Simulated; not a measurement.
**SiH₄ (singlet): trial inputs and their diagnosis at distance H1–H2 along a hydrogen transfer = 1.385 Å**

2 inputs are run for SiH₄ (singlet) as typed; the log has to tell whether the result can be used and what must change.

Computed with an electronic-structure code, Gaussian basis. Level: the settings change from run to run.

8 further runs of the same task are left out: 1 for a mislabelled method, 5 that didn't finish, 2 set aside as unsound or not needed.

## (1) The system

The geometry derives from fragments relaxed apart (PBE0/def2-TZVP) and kept rigid, so it is no stationary point. A hydrogen atom is moved between rigid fragments.

5 atoms, charge 0, spin multiplicity 1.

Atoms are counted from 1 here; the program's logs count them from 0.

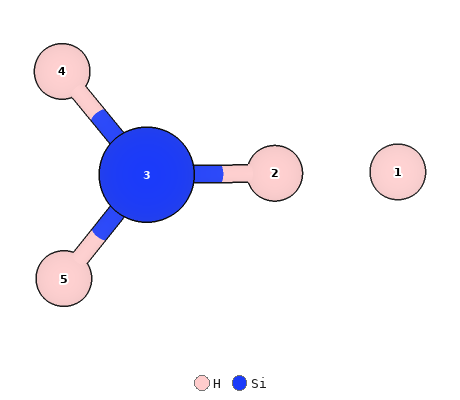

The geometry (hydrogen pink, silicon blue); atoms are numbered from 1 in the order of the file.

## (2) Attempt 1

The input, in.yaml:

```yaml
crystal:
  periodic: [false, false, false]
  atoms:
    - {symbol: H, position_ang: [-2.729575, 0.054876, 0.000000]}
    - {symbol: H, position_ang: [-1.344575, 0.054876, 0.000000]}
    - {symbol: Si, position_ang: [0.095425, 0.054876, 0.000000]}
    - {symbol: H, position_ang: [0.707605, -0.819409, 1.090012]}
    - {symbol: H, position_ang: [0.707605, -0.819409, -1.090012]}
basis:
  gaussian: {orbitals: "6-31++G**"}
correlation: {method: fic_mrcisd_q, electrons: valence, active_space: {window: {electrons: 2, orbitals: 200}}}
```

The run is started by

```bash
dft run in.yaml --threads 1 --pin off --events-out ev --progress --plain --max-ram 2393MiB
```

The program printed:

```text
Functional definition: HF
  name "HF"
  cite "Fock, Z. Phys. 61, 126 (1930) doi:10.1007/BF01340294"
  parent pbe
  exchange = exact_x
  correlation = 0
420 factors; integrals over basis functions are off by at most 1.7e-3 eV
mean field evaluation 1: about -7918.3580 eV, gradient 8.5e0 eV
mean field evaluation 2: about -7918.3630 eV, gradient 8.6e0 eV
mean field evaluation 4: about -7918.8503 eV, gradient 5.0e-1 eV
mean field evaluation 8: about -7918.8525 eV, gradient 3.8e-4 eV
mean field -7918.85245378 eV, -291.0124600853 hartree, gradient 2.0e-6 eV, S^2 0.000000; 0 other end points of the search recorded, 0 dependent functions left out; unrestricted orbitals would lower it
reference -7918.85245378 eV, -291.0124600853 hartree; 9, 9 occupied and 38, 38 virtual orbitals, 420 factors
Error: 2 electrons in 200 orbitals form no window around the highest filled level of the reference
```

Wall time 0.15 s (1 thread of Intel Xeon 6975P-C, shared host).

What is wrong: The run stopped with an error. The active window can't be built from these electrons and orbitals. Cure: choose counts that fit the spin, the electrons and the basis.

## (3) Attempt 2

The input, in.yaml:

```yaml
crystal:
  periodic: [false, false, false]
  atoms:
    - {symbol: H, position_ang: [-2.729575, 0.054876, 0.000000]}
    - {symbol: H, position_ang: [-1.344575, 0.054876, 0.000000]}
    - {symbol: Si, position_ang: [0.095425, 0.054876, 0.000000]}
    - {symbol: H, position_ang: [0.707605, -0.819409, 1.090012]}
    - {symbol: H, position_ang: [0.707605, -0.819409, -1.090012]}
basis:
  gaussian: {orbitals: def2-TZVP}
magnetization: {spin_polarized: false}
hamiltonian: {pseudopotentials: {relativity: none}}
correlation: {method: mrci, electrons: valence, diis_vectors: 2}
```

The command is unchanged.

The program printed:

```text
Error: YAML parse error: error: line 13 column 23: unknown variant `mrci`, expected one of mp2, rpa, ccsd, ccsd_t, bccd, bccd_t, ccsdt, ccsdt_q, ccsdt_q_b, ccsdtq, fci, sc_nevpt2, fic_nevpt4_sd, fic_mrcisd_q, fic_mrcisd_q_relaxed
  --> <input>:13:23
   |
11 | magnetization: {spin_polarized: false}
12 | hamiltonian: {pseudopotentials: {relativity: none}}
13 | correlation: {method: mrci, electrons: valence, diis_vectors: 2}
   |                       ^ unknown variant `mrci`, expected one of mp2, rpa, ccsd, ccsd_t, bccd, bccd_t, ccsdt, ccsdt_q, ccsdt_q_b, ccsdtq, fci, sc_nevpt2, fic_nevpt4_sd, fic_mrcisd_q, fic_mrcisd_q_relaxed
```

Wall time 0.03 s (1 thread of Intel Xeon 6975P-C, shared host).

**Diagnosis.** The run was refused. The method's name isn't one that the program knows. Fix: name one from the list in the message.

## (4) Summary

| attempt | level | ended | cause | time |
| --- | --- | --- | --- | --- |
| 1 | MRCISD+Q(2,200)/6-31++G** | stopped by an error | the active window can't be built from these electrons and orbitals | 0.15 s |
| 2 | 'mrci'/def2-TZVP | refused | the method's name isn't one that the program knows | 0.03 s |

1 stopped by an error, 1 refused.
